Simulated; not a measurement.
# Relaxation around La on the Mg site in MgF₂

La on the Mg site in MgF₂, a crystal with space group P4₂/mnm: charge state −1, in a supercell of 72 atoms whose total spin moment was set to 2 μB. The atoms were relaxed with PBEsol.

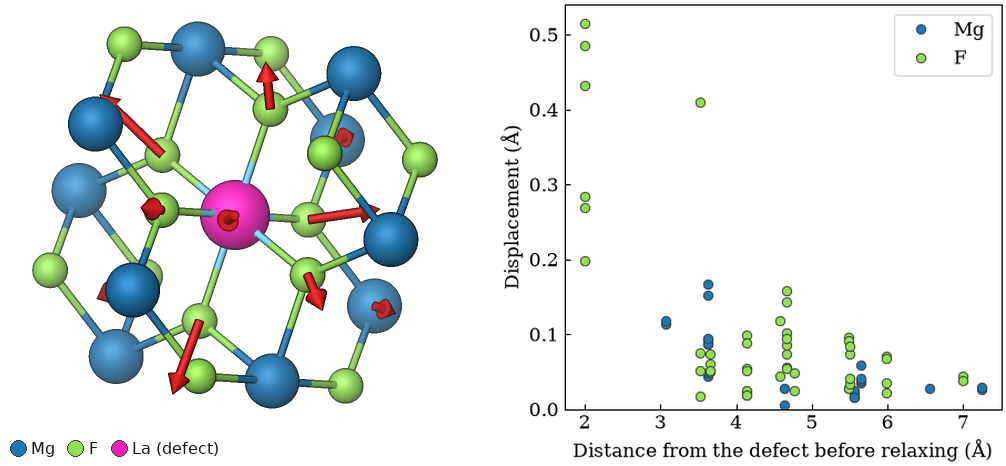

Left: the surroundings of the defect before relaxing, with arrows 3 times as long as the displacements. Right: how far each other atom moves.

The nearest neighbours of the La atom are six F. Their distance from it grows from 2.00 to 2.34 Å on average. They don't all do so alike: afterwards they lie between 2.25 and 2.40 Å away. La itself leaves the site's centre by 0.24 Å. The largest displacement of another atom is 0.51 Å; beyond 4.6 Å, half the shortest distance between a defect and its periodic image, no atom moves by more than 0.16 Å.

Measured cost: 12 min on 4 threads of Arm Neoverse V1, shared host (relaxation of atoms, PBEsol, spin-polarised, LaMg23F48, 72 atoms, charge -1, k-mesh 1×1×1, cutoff 420 eV).
